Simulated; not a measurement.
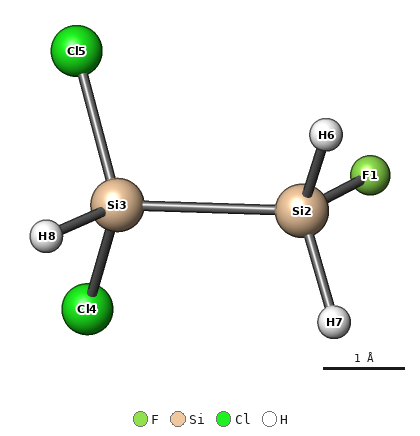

*The input geometry (ball-and-stick view, seen at a tilt; atoms are numbered from 1 in the order of the input).*

Bond lengths as drawn: Cl–Si 2.05 Å, F–Si 1.60 Å, H–Si 1.48 Å and Si–Si 2.35 Å.

Single-point calculation of Si₂H₃Cl₂F

Si₂H₃Cl₂F, SMILES F[SiH2][SiH](Cl)Cl, computed with RKS wB97X-V/def2-TZVPP.

The geometry comes from this level: PBE0-D4/def2-TZVP.

**The input**
```yaml
crystal:
  periodic: [false, false, false]
  atoms:
    - {symbol: F, position_ang: [-1.998503, 1.054968, 0.039854]}
    - {symbol: Si, position_ang: [-0.453508, 1.059342, 0.456855]}
    - {symbol: Si, position_ang: [0.544274, -0.914822, -0.326887]}
    - {symbol: Cl, position_ang: [0.377933, -0.995137, -2.367420]}
    - {symbol: Cl, position_ang: [-0.403699, -2.529874, 0.504231]}
    - {symbol: H, position_ang: [-0.363083, 1.131477, 1.936915]}
    - {symbol: H, position_ang: [0.198066, 2.245257, -0.153870]}
    - {symbol: H, position_ang: [1.983419, -1.016712, 0.010321]}
basis:
  gaussian: {orbitals: def2-TZVPP}
hamiltonian: {xc: {name: wB97X-V}}
output: {orbitals: {seedname: orbitals}}
```

Run on 4 threads of Arm Neoverse V1, 23 GiB of memory available, shared host.

Launched with:
```bash
dft run in.yaml --threads 4 --pin off --events-out ev --progress --plain --max-ram 10444MiB
```

**Output**
```
Functional definition: wB97X-V
  name "wB97X-V"
  cite "Mardirossian & Head-Gordon, Phys. Chem. Chem. Phys. 16, 9904 (2014) doi:10.1039/C3CP54374A"
  cite "Becke, J. Chem. Phys. 107, 8554 (1997) doi:10.1063/1.475007"
  cite "Vydrov & Van Voorhis, J. Chem. Phys. 133, 244103 (2010) doi:10.1063/1.3521275"
  parameter omega = 0.3/bohr
  parameter cx = 0.167
  parameter cx1 = 0.603
  parameter cx2 = 1.194
  parameter css0 = 0.556
  parameter css1 = -0.257
  parameter cos0 = 1.219
  parameter cos1 = -1.850
  parameter b = 6.0
  parameter c = 0.01
  exchange = spin_sum(e_x_unif_sr(omega)*poly(b97_u_x, 1 - cx, cx1, cx2)) + cx*exact_x_sr(omega) + exact_x_lr(omega)
  correlation = spin_sum(e_c_pw_same_spin*poly(b97_u_same, css0, css1))
      + integral(e_c_pw_opposite_spin*poly(b97_u_opposite, cos0, cos1)) + vv10(b, c)
1535 factors; their error is unknown
275 factors; integrals over basis functions are off by at most 2.6e-5 eV
mean field evaluation 1: about -43563.9916 eV, gradient 3.4e1 eV
mean field evaluation 2: about -43564.0218 eV, gradient 3.9e1 eV
mean field evaluation 4: about -43566.0512 eV, gradient 1.5e0 eV
mean field evaluation 8: about -43566.0643 eV, gradient 6.1e-2 eV
mean field evaluation 16: about -43566.1184 eV, gradient 6.1e-5 eV
mean field -43566.11838257 eV, -1601.0253203838 hartree, gradient 2.3e-5 eV, S^2 0.000000; 0 other end points of the search recorded, 0 dependent functions left out
reference -43566.11838051 eV, -1601.0253203081 hartree; 37, 37 occupied and 204, 204 virtual orbitals, 1535 factors
Total energy: -43566.11838051 eV, -1601.0253203081 hartree
```

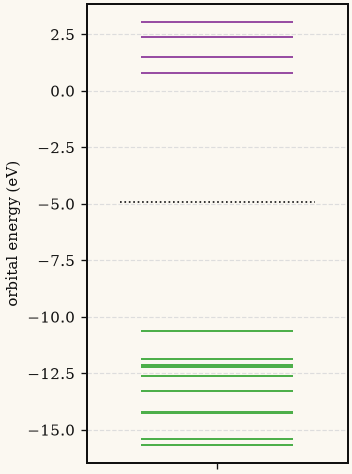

*Orbital energies near the frontier; the dotted line parts filled from empty levels, and levels within 0.02 eV of each other stand side by side.*

Highest filled −10.61 eV, lowest empty 0.80 eV, 11.41 eV apart.

**Summary**

```json
{"quantity": "outcome", "value": "converged"}
{"quantity": "total energy", "value": "−43566.1184 eV"}
{"quantity": "SCF solution under orbital rotations", "value": "stable"}
{"quantity": "HOMO", "value": "−10.61 eV"}
{"quantity": "LUMO", "value": "0.80 eV"}
{"quantity": "wall time", "value": "8.5 s (CPU time 32 s)"}
{"quantity": "peak memory", "value": "0.84 GiB"}
```
